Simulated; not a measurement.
## In2O3 (R-3c): Br_O, q = 0

Aim: the structure, spin and electronic states of Br_O in In2O3 (R-3c) with charge 0. The model is a cell of 80 host atoms with 1 O taken out and 1 Br put in.

Program: an electronic-structure code. Level of theory: plane-wave PAW DFT, r2SCAN; relaxation and single points of a defect supercell. Results are calculated unless marked as measured.

### Step 1. Starting point

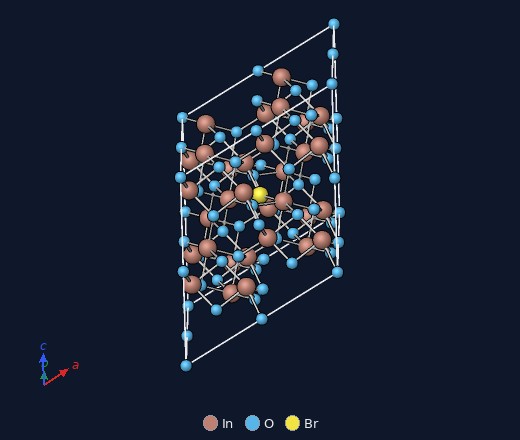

The cell as given, slightly off an axis (indium pink, oxygen blue, bromine yellow). Bonds to atoms that aren't drawn are left out. Some periodic images of atoms are drawn too.

The cell holds 80 atoms: 32 In, 47 O and 1 Br. Cell: a = 11.607 Å, b = 11.607 Å, c = 11.607 Å, α = 56.7°, β = 56.7°, γ = 56.7°. It derives from In2O3 (space group R-3c). Nearest the centre at fractional (0.523, 0.375, 0.727): Br55 at 0.00 Å, In74 at 2.13 Å, In53 at 2.13 Å, In12 at 2.26 Å, In11 at 2.26 Å, O6 at 2.83 Å, O37 at 2.83 Å, O38 at 2.95 Å.

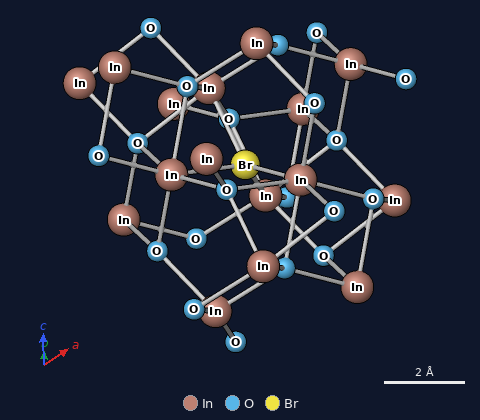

The atoms within 5 Å of the centre.

Known beforehand: the electronic dielectric constant, (5.22, 5.22, 4.98), and the static one, (12.14, 12.14, 15.15), computed on the host (DFPT, PBEsol, on the r2SCAN cell), and a cell off the functional's own equilibrium shifts the ionic part.

The cell's shortest repeat is 11.0 Å.

Spin is on, and the cell's moment is fixed at 1 μB.

### Step 2. Geometry, r2SCAN

Random displacements of about 0.05 Å break the site symmetry at the start, so that the relaxation can reach a distorted minimum if there is one. Forces are taken at one point at (¼, ¼, ¼). The electron count is odd, so at least one spin is unpaired; this run locks the moment at 1 μB.

The input, q0_M1.relax/input.yaml:

```yaml
crystal:
  lattice:
    - [5.50869548, 3.18044685, 9.70899349]
    - [-5.50869548, 3.18044685, 9.70899349]
    - [0.0, -6.36089361, 9.70899352]
  atoms:
    - { symbol: In, position: [0.32146711, 0.32146711, 0.32146711] }
    - { symbol: In, position: [0.42853289, 0.42853289, 0.42853289] }
    - { symbol: In, position: [0.17853289, 0.17853289, 0.17853289] }
    - { symbol: In, position: [0.07146711, 0.07146711, 0.07146711] }
    - { symbol: O, position: [0.02329444, 0.375, 0.22670556] }
    - { symbol: O, position: [0.375, 0.22670556, 0.02329444] }
    - { symbol: O, position: [0.22670556, 0.02329444, 0.375] }
    - { symbol: O, position: [0.47670556, 0.125, 0.27329444] }
    - { symbol: O, position: [0.27329444, 0.47670556, 0.125] }
    - { symbol: O, position: [0.125, 0.27329444, 0.47670556] }
    - { symbol: In, position: [0.32146711, 0.32146711, 0.82146711] }
    - { symbol: In, position: [0.42853289, 0.42853289, 0.92853289] }
    - { symbol: In, position: [0.17853289, 0.17853289, 0.67853289] }
    - { symbol: In, position: [0.07146711, 0.07146711, 0.57146711] }
    - { symbol: O, position: [0.02329444, 0.375, 0.72670556] }
    - { symbol: O, position: [0.375, 0.22670556, 0.52329444] }
    - { symbol: O, position: [0.22670556, 0.02329444, 0.875] }
    - { symbol: O, position: [0.47670556, 0.125, 0.77329444] }
    - { symbol: O, position: [0.27329444, 0.47670556, 0.625] }
    - { symbol: O, position: [0.125, 0.27329444, 0.97670556] }
    - { symbol: In, position: [0.32146711, 0.82146711, 0.32146711] }
    - { symbol: In, position: [0.42853289, 0.92853289, 0.42853289] }
    - { symbol: In, position: [0.17853289, 0.67853289, 0.17853289] }
    - { symbol: In, position: [0.07146711, 0.57146711, 0.07146711] }
    - { symbol: O, position: [0.02329444, 0.875, 0.22670556] }
    - { symbol: O, position: [0.375, 0.72670556, 0.02329444] }
    - { symbol: O, position: [0.22670556, 0.52329444, 0.375] }
    - { symbol: O, position: [0.47670556, 0.625, 0.27329444] }
    - { symbol: O, position: [0.27329444, 0.97670556, 0.125] }
    - { symbol: O, position: [0.125, 0.77329444, 0.47670556] }
    - { symbol: In, position: [0.32146711, 0.82146711, 0.82146711] }
    - { symbol: In, position: [0.42853289, 0.92853289, 0.92853289] }
    - { symbol: In, position: [0.17853289, 0.67853289, 0.67853289] }
    - { symbol: In, position: [0.07146711, 0.57146711, 0.57146711] }
    - { symbol: O, position: [0.02329444, 0.875, 0.72670556] }
    - { symbol: O, position: [0.375, 0.72670556, 0.52329444] }
    - { symbol: O, position: [0.22670556, 0.52329444, 0.875] }
    - { symbol: O, position: [0.47670556, 0.625, 0.77329444] }
    - { symbol: O, position: [0.27329444, 0.97670556, 0.625] }
    - { symbol: O, position: [0.125, 0.77329444, 0.97670556] }
    - { symbol: In, position: [0.82146711, 0.32146711, 0.32146711] }
    - { symbol: In, position: [0.92853289, 0.42853289, 0.42853289] }
    - { symbol: In, position: [0.67853289, 0.17853289, 0.17853289] }
    - { symbol: In, position: [0.57146711, 0.07146711, 0.07146711] }
    - { symbol: O, position: [0.52329444, 0.375, 0.22670556] }
    - { symbol: O, position: [0.875, 0.22670556, 0.02329444] }
    - { symbol: O, position: [0.72670556, 0.02329444, 0.375] }
    - { symbol: O, position: [0.97670556, 0.125, 0.27329444] }
    - { symbol: O, position: [0.77329444, 0.47670556, 0.125] }
    - { symbol: O, position: [0.625, 0.27329444, 0.47670556] }
    - { symbol: In, position: [0.82146711, 0.32146711, 0.82146711] }
    - { symbol: In, position: [0.92853289, 0.42853289, 0.92853289] }
    - { symbol: In, position: [0.67853289, 0.17853289, 0.67853289] }
    - { symbol: In, position: [0.57146711, 0.07146711, 0.57146711] }
    - { symbol: Br, position: [0.52329444, 0.375, 0.72670556] }
    - { symbol: O, position: [0.875, 0.22670556, 0.52329444] }
    - { symbol: O, position: [0.72670556, 0.02329444, 0.875] }
    - { symbol: O, position: [0.97670556, 0.125, 0.77329444] }
    - { symbol: O, position: [0.77329444, 0.47670556, 0.625] }
    - { symbol: O, position: [0.625, 0.27329444, 0.97670556] }
    - { symbol: In, position: [0.82146711, 0.82146711, 0.32146711] }
    - { symbol: In, position: [0.92853289, 0.92853289, 0.42853289] }
    - { symbol: In, position: [0.67853289, 0.67853289, 0.17853289] }
    - { symbol: In, position: [0.57146711, 0.57146711, 0.07146711] }
    - { symbol: O, position: [0.52329444, 0.875, 0.22670556] }
    - { symbol: O, position: [0.875, 0.72670556, 0.02329444] }
    - { symbol: O, position: [0.72670556, 0.52329444, 0.375] }
    - { symbol: O, position: [0.97670556, 0.625, 0.27329444] }
    - { symbol: O, position: [0.77329444, 0.97670556, 0.125] }
    - { symbol: O, position: [0.625, 0.77329444, 0.47670556] }
    - { symbol: In, position: [0.82146711, 0.82146711, 0.82146711] }
    - { symbol: In, position: [0.92853289, 0.92853289, 0.92853289] }
    - { symbol: In, position: [0.67853289, 0.67853289, 0.67853289] }
    - { symbol: In, position: [0.57146711, 0.57146711, 0.57146711] }
    - { symbol: O, position: [0.52329444, 0.875, 0.72670556] }
    - { symbol: O, position: [0.875, 0.72670556, 0.52329444] }
    - { symbol: O, position: [0.72670556, 0.52329444, 0.875] }
    - { symbol: O, position: [0.97670556, 0.625, 0.77329444] }
    - { symbol: O, position: [0.77329444, 0.97670556, 0.625] }
    - { symbol: O, position: [0.625, 0.77329444, 0.97670556] }
  host:
    repeats: [2, 2, 2]
    atoms:
      - { symbol: In, position: [0.64293421, 0.64293421, 0.64293421] }
      - { symbol: In, position: [0.85706579, 0.85706579, 0.85706579] }
      # ... 8 more atoms of the perfect host
basis:
  ecutwfc: 500
  xc_grid: 2
hamiltonian:
  xc: r2scan
  pseudopotentials: { kind: paw, paw: { folder: soft_1 } }
kpoints:
  mp_grid: { grid: [1, 1, 1], shift: [0.25, 0.25, 0.25] }
magnetization:
  spin_polarized: true
  initial_magnetization: 1
  spin_locking: { lock_magnetization: hard }
scf:
  occupations: { method: fixed }
  max_iter: 100
output:
  forces: true
  charged_corrections:
    epsilon: [5.22, 5.22, 4.98]
    static_epsilon: [12.14, 12.14, 15.15]
    defect_position: [0.523294, 0.375, 0.726706]
relax:
  f_tol: 0.02
  max_steps: 80
  random_displacement: { amplitude: 0.05, seed: 5601 }
checkpoint:
  write: "../q0_M1.relax.run"
  compress: false
  write_wavefunctions: true
  write_every: 100000
```

On the command line:

```sh
dft run input.yaml --threads 4 --pin off --max-ram 15073MiB --backend cpu --events-out ev --progress --plain --runs-dir out
```

Numbers of over 12 decimals in the logs are rounded to 6 here.

The program printed:

```text
[... repeated set-up lines and file paths are left out, and long positions are rounded to six places ...]
Warning: This run holds its total moment fixed (magnetization.spin_locking.lock_magnetization: hard) and mixes its density by anderson or broyden (scf.mixing.algorithm, typed or taken by auto). [...]
Engine: dft, x86_64-unknown-linux-gnu
Pseudopotentials: kind: paw
Pseudopotential: In, paw, valence charge 13, recommended cutoff 500 eV (meta_gga), soft_1/In.paw
Pseudopotential: O, paw, valence charge 6, recommended cutoff 500 eV (meta_gga), soft_1/O.paw
Pseudopotential: Br, paw, valence charge 7, recommended cutoff 500 eV (meta_gga), soft_1/Br.paw
Functional definition: r2SCAN
  parameter k0 = 0.174
  parameter k1 = 0.065
  parameter a1 = 4.9479
  exchange = r2scan_x(k0 = k0, k1 = k1, a1 = a1)
  correlation = r2scan_c
Crystal: 80 atoms, lattice volume = 1020.616 Å³
Basis set: ecut = 500 eV, 25859 PW (Γ), exchange–correlation on 180×180×180 points (8 copies of the dense FFT grid, shifted against one another)
Bands: 433, of which v1, the nominal top of the filled ones, is band 353 counted from 1 (352 counted from 0)
Symmetry: 1 space group operations
k-points: 1
Non-local potential: In, projectors of the file, l = 0: 2, l = 1: 2, l = 2: 2, l = 3: 1
Non-local potential: O, projectors of the file, l = 0: 2, l = 1: 2, l = 2: 1
Non-local potential: Br, projectors of the file, l = 0: 2, l = 1: 2, l = 2: 2
PAW form: soft (Blöchl's): semilocal exchange-correlation on the pseudo side does not see the compensation charge
PAW frozen core: In, regenerated for the run's functional (the file was generated under x = pbe(κ = 0.804, μ = 0.219515), c = pbe(β = 0.066725))
PAW frozen core: O, regenerated for the run's functional (the file was generated under x = pbe(κ = 0.804, μ = 0.219515), c = pbe(β = 0.066725))
PAW frozen core: Br, regenerated for the run's functional (the file was generated under x = pbe(κ = 0.804, μ = 0.219515), c = pbe(β = 0.066725))
PAW one-centre angular grid: In, 590 points (default); XC on 160 Gauss nodes
PAW one-centre angular grid: O, 302 points (default); XC on 160 Gauss nodes
PAW one-centre angular grid: Br, 302 points (default); XC on 160 Gauss nodes
Initial density: superposition of atomic densities (chi_scale 0.1, normalization cell, long waves kept (reshape's long-wave potential 0.27 eV rms))
Starting moments: Σ|m| = 1 μB on 80 of 80 sites
Initial wavefunctions: pseudopotential atomic-orbital guess
Functional: x = r2scan, c = r2scan; τ floored in thin density (d = 2e-4 eV/Å³)
SCF iter   1: F=—  HF=-209113.667043 eV  |F-HF|=—  |Δ(HF+E_count)|=         —  Δρ=3.71e-2 (↑3.59e-2 ↓3.71e-2)  dr2=4.02e1  dr2_τ=9.50e-1  dr2_m=3.98e-3  M=1.000 μB ∫|m|=1.016 μB  β_m=1.20  ethr=3.10e-3  ⟨swp⟩=5.0  Hψ=2984  notcnv=0  defer=150
preconditioner: auto → Resta (q_TF=auto, 2.565 Å⁻¹)  ε∞=4.0  [insulator: Δε(μ)=1.809 eV  Ē_g=17.861 eV  n_scr=294 (ndim 8)  ℏωp=30.9 eV  f_vac=0.000  ε∞_Penn≈4.0]
spin=Collinear: Resta preconditioning applied to the charge; magnetization (m = ρ↑ − ρ↓) channel mixes plain (no charge-response kernel on spin).
SCF iter   2: F=—  HF=-209110.719316 eV  |F-HF|=—  |Δ(HF+E_count)|=    2.95e0  Δρ=2.56e-2 (↑2.56e-2 ↓2.55e-2)  dr2=1.90e1  dr2_τ=1.16e-1  dr2_m=3.99e-5  M=1.000 μB ∫|m|=1.062 μB  β_m=1.20  ethr=3.10e-3  ⟨swp⟩=2.0  Hψ=949  notcnv=0  defer=154  κ⁻¹=1.0e0(r=1)
SCF iter   3: F=—  HF=-209108.682960 eV  |F-HF|=—  |Δ(HF+E_count)|=    2.04e0  Δρ=9.34e-3 (↑9.20e-3 ↓9.34e-3)  dr2=2.13e0  dr2_τ=3.14e-2  dr2_m=1.77e-4  M=1.000 μB ∫|m|=1.090 μB  β_m=1.20  ethr=2.70e-3  ⟨swp⟩=3.0  Hψ=1379  notcnv=0  defer=156  κ⁻¹=7.9e-2(r=2)
SCF iter   4: F=—  HF=-209108.483235 eV  |F-HF|=—  |Δ(HF+E_count)|=   2.00e-1  Δρ=4.41e-3 (↑4.41e-3 ↓4.34e-3)  dr2=4.09e-1  dr2_τ=9.48e-3  dr2_m=5.20e-5  M=1.000 μB ∫|m|=1.088 μB  β_m=1.20  ethr=3.02e-4  ⟨swp⟩=3.0  Hψ=1469  notcnv=0  defer=157  κ⁻¹=8.0e-3(r=3)
SCF iter   5: F=—  HF=-209108.568646 eV  |F-HF|=—  |Δ(HF+E_count)|=   8.54e-2  Δρ=1.26e-3 (↑1.26e-3 ↓1.21e-3)  dr2=5.02e-2  dr2_τ=5.40e-4  dr2_m=6.64e-5  M=1.000 μB ∫|m|=1.080 μB  β_m=1.20  ethr=5.80e-5  ⟨swp⟩=2.0  Hψ=1425  notcnv=0  defer=157  κ⁻¹=3.1e-4(r=4)
SCF iter   6: F=—  HF=-209108.590748 eV  |F-HF|=—  |Δ(HF+E_count)|=   2.21e-2  Δρ=6.04e-4 (↑5.10e-4 ↓6.04e-4)  dr2=7.16e-3  dr2_τ=1.04e-4  dr2_m=1.09e-4  M=1.000 μB ∫|m|=1.089 μB  β_m=1.20  ethr=7.12e-6  ⟨swp⟩=2.0  Hψ=1217  notcnv=0  defer=157  κ⁻¹=1.2e-4(r=5)
SCF iter   7: F=—  HF=-209108.592345 eV  |F-HF|=—  |Δ(HF+E_count)|=   1.60e-3  Δρ=2.73e-4 (↑2.69e-4 ↓2.73e-4)  dr2=2.14e-3  dr2_τ=3.39e-5  dr2_m=6.56e-6  M=1.000 μB ∫|m|=1.084 μB  β_m=1.20  ethr=1.02e-6  ⟨swp⟩=1.0  Hψ=866  notcnv=0  defer=157  κ⁻¹=4.2e-5(r=6)
SCF iter   8: F=—  HF=-209108.592018 eV  |F-HF|=—  |Δ(HF+E_count)|=   3.27e-4  Δρ=8.94e-5 (↑8.94e-5 ↓7.03e-5)  dr2=2.31e-4  dr2_τ=4.35e-6  dr2_m=4.41e-6  M=1.000 μB ∫|m|=1.083 μB  β_m=1.20  ethr=3.04e-7  ⟨swp⟩=2.0  Hψ=1291  notcnv=0  defer=157  κ⁻¹=7.6e-6(r=7)
SCF iter   9: F=—  HF=-209108.592181 eV  |F-HF|=—  |Δ(HF+E_count)|=   1.63e-4  Δρ=4.64e-5 (↑4.38e-5 ↓4.64e-5)  dr2=4.68e-5  dr2_τ=1.41e-6  dr2_m=2.14e-7  M=1.000 μB ∫|m|=1.084 μB  β_m=1.20  ethr=3.28e-8  ⟨swp⟩=2.0  Hψ=1336  notcnv=0  defer=157  κ⁻¹=1.7e-6(r=8)
[...]
relax step   2: F+E_penalty+E_count = -209113.77258256 eV  Δ(F+E_penalty+E_count) = -5.180e0 eV  max|allowed force component| = 2.805e0 eV/Å  Δτ_max = 0.1946 Å  (9 SCF iters, dr2 threshold 1.00e-4 eV, accepted)
relax step   3: F+E_penalty+E_count = -209115.42317248 eV  Δ(F+E_penalty+E_count) = -1.651e0 eV  max|allowed force component| = 6.646e-1 eV/Å  Δτ_max = 0.2000 Å  (9 SCF iters, dr2 threshold 1.00e-4 eV, accepted)
relax step   4: F+E_penalty+E_count = -209115.63813179 eV  Δ(F+E_penalty+E_count) = -2.150e-1 eV  max|allowed force component| = 3.211e-2 eV/Å  Δτ_max = 0.0978 Å  (8 SCF iters, dr2 threshold 2.76e-5 eV, accepted)
relax step   5: F+E_penalty+E_count = -209115.63813289 eV  Δ(F+E_penalty+E_count) = -1.097e-6 eV  max|allowed force component| = 3.181e-2 eV/Å  Δτ_max = 0.0000 Å  (5 SCF iters, accepted)
[...]
relax step   6: F+E_penalty+E_count = -209115.63928413 eV  Δ(F+E_penalty+E_count) = -1.151e-3 eV  max|allowed force component| = 2.600e-3 eV/Å  Δτ_max = 0.0063 Å  (8 SCF iters, accepted)
NSCF: frozen V_eff on 1 k-points
the band table was solved once a step of the walk had ended and its energy, with any forces and stress, was formed, with the checks that follow a solve (3356 applications of the Hamiltonian). They found nothing against the state; [...]
iter 1 solved again at ethr=3.49e-12 eV; its pass at ethr=3.10e-3 eV (dr2=2.46e-8 eV) is discarded
SCF iter   1: F=—  HF=-209115.639284 eV  |F-HF|=—  |Δ(HF+E_count)|=         —  Δρ=1.17e-6 (↑1.17e-6 ↓1.13e-6)  dr2=2.46e-8  dr2_τ=5.67e-10  dr2_m=4.92e-10  M=1.000 μB ∫|m|=1.084 μB  β_m=1.20  ethr=3.49e-12  ⟨swp⟩=3.0  Hψ=3109  notcnv=0
SCF iter   2: F=-209115.639284 eV  HF=-209115.639284 eV  |F-HF|=2.77e-8  |Δ(HF+E_count)|=   2.37e-8  Δρ=8.64e-7 (↑8.51e-7 ↓8.64e-7)  dr2=1.56e-8  dr2_τ=3.28e-10  dr2_m=2.74e-11  M=1.000 μB ∫|m|=1.084 μB  ethr=3.49e-12  ⟨swp⟩=2.0  Hψ=1579  notcnv=0
SCF 7 converged in 2 iterations: F = -209115.639284 eV  dr2 = 1.56e-8
NSCF: frozen V_eff on 1 k-points
the band table was solved once a step of the walk had ended and its energy, with any forces and stress, was formed, with the checks that follow a solve (2372 applications of the Hamiltonian). They found nothing against the state; [...]
SCF converged after 2 iterations
Stability not checked: this state was not tested for a lower state beside it, because the mixer in use, unlike msr1, does not test its closes by its own steps (another_mixer; see scf.mixing.algorithm and scf.lower_state_search)
Magnetization: 1.0000 μB (353.0000 up, 352.0000 down)
Absolute magnetization: 1.0533 μB (∫|ρ↑−ρ↓|, with the PAW one-centre terms)
Spin contamination: 0.0001 ħ² per cell (⟨S²⟩ above its minimum at these occupations)
Per-site moments (μB) at R_I (Å): [(0.00383165, 0.874467), (0.00478325, 0.878364), (0.003581, 0.866736), [... 77 left out ...]
Free energy (F): -209115.639284 eV
Harris-Foulkes:  -209115.639284 eV  (|F-HF|=2.77e-8)
Internal energy: -209115.639284 eV  (E = F + TS)
E sigma→0 (E₀):  -209115.639284 eV
Fermi energy:    10.916610 (↑ 10.916610, ↓ 8.691340) eV
--- Per-component energies (eV) ---
  E_band       = -85.393459
  E_kinetic    = 15194.549061
  E_local      = -45055.511266  (includes V_loc(G=0)·N_el)
  E_nonlocal   = 13061.989203
  E_hartree    = 17811.148428
  E_xc         = -7689.332690
  E_vxc        = -7882.695773  (∫ρ·V_xc dr)
  E_paw        = -145784.961361  (= ΣΔE_a)
  E_vpaw       = -11531.299169  (= ΣTr[D̂ρ^β])
  E_aug_tail   = 0.009110  (compensation charges beyond the density's cutoff)
  E_vtau       = 505.269066  (kinetic-family band-sum trace: ∫τ·v_τ [+ j·A + Jᵃ·Aᵃ] dr)
  E_ewald      = -56682.767931
  E_core_change = 29.238160  (= ΣΔE_core)
  E_smearing   = -0.000000  (= −TS)
  E_closure    = -0.000000  (closes the sum)
  Σ components = -209115.639284   (vs F -209115.639284, Δ=0.00e0)
--- Forces (eV/Å), atoms counted from 1 ---
  atom   1  In    -0.00028307     0.00083109     0.00012293
  atom   2  In    -0.00049283     0.00105919    -0.00232633
  [... 3 atoms left out ...]
  atom   6  O     -0.00012470     0.00106301     0.00189095
  [... 4 atoms left out ...]
  atom  11  In    -0.00030497    -0.00072367     0.00022970
  atom  12  In    -0.00049648    -0.00064219     0.00020345
  [... 5 atoms left out ...]
  atom  18  O     -0.00071612     0.00115216     0.00129227
  [... 18 atoms left out ...]
  atom  37  O      0.00084406     0.00100994    -0.00084870
  atom  38  O      0.00112336    -0.00007783    -0.00150002
  [... 14 atoms left out ...]
  atom  53  In    -0.00151353    -0.00258278    -0.00141376
  [... 1 atom left out ...]
  atom  55  Br     0.00149720     0.00187623     0.00021720
  [... 3 atoms left out ...]
  atom  59  O      0.00092009     0.00031032     0.00022152
  [... 14 atoms left out ...]
  atom  74  In    -0.00132287    -0.00157082     0.00108851
  [... 6 atoms left out ...]
  max |Σ_I F_I| component: 8.14e-4 eV/Å
--- Band table (eV) ---
  k-point 0 ↑: bands = ["-9.8580", "-9.6275", "-9.5873", "-9.5632", [... 425 left out ...] "19.8904", "19.9687", "19.9891", "20.0142"]
  k-point 0 ↓: bands = ["-9.8424", "-9.6111", "-9.5718", "-9.5466", [... 425 left out ...] "19.9219", "20.0004", "20.0203", "20.0455"]
--- Relaxed structure (6 steps of the walk, 6 accepted, 0 SCFs on fresh bases) ---
  F+E_penalty+E_count = -209115.63928413 eV   max|allowed force component| = 2.600e-3 eV/Å
  atoms:
    - { symbol: In, position: [0.318921, 0.323111, 0.327340] }
    - { symbol: In, position: [0.432626, 0.424070, 0.431851] }
    [... 3 atoms left out ...]
    - { symbol: O, position: [0.372486, 0.229636, 0.020916] }
    [... 4 atoms left out ...]
    - { symbol: In, position: [0.306830, 0.309309, 0.831738] }
    - { symbol: In, position: [0.418778, 0.439698, 0.943651] }
    [... 5 atoms left out ...]
    - { symbol: O, position: [0.479094, 0.120794, 0.771246] }
    [... 18 atoms left out ...]
    - { symbol: O, position: [0.229575, 0.519368, 0.878032] }
    - { symbol: O, position: [0.479268, 0.628228, 0.771430] }
    [... 14 atoms left out ...]
    - { symbol: In, position: [0.708916, 0.133737, 0.667395] }
    [... 1 atom left out ...]
    - { symbol: Br, position: [0.545957, 0.374528, 0.704502] }
    [... 3 atoms left out ...]
    - { symbol: O, position: [0.777282, 0.488995, 0.617197] }
    [... 14 atoms left out ...]
    - { symbol: In, position: [0.583110, 0.615292, 0.541625] }
    [... 6 atoms left out ...]
```

It took 4.1 min on 4 threads of Intel Xeon 6975P-C (Granite Rapids), shared host; peak memory 6.7 GiB.

[end of part 1 of 2]

[Logs are printed without paths, hosts, clocks, repeated set-up lines and the standing remarks that a program may print on its own settings, such as how far it seeks lower states.]

[Hosts, paths, dates, database ids (printed as entryN), source tags and the programs' standing remarks are cut or masked in the printed files.]

[A defect's name tells the site on which it was built; relaxed atoms can leave that site.]

[For some hosts the program warned that the k-mesh of the response run may be too coarse for force constants and the static dielectric constant; such warnings are not shown here.]
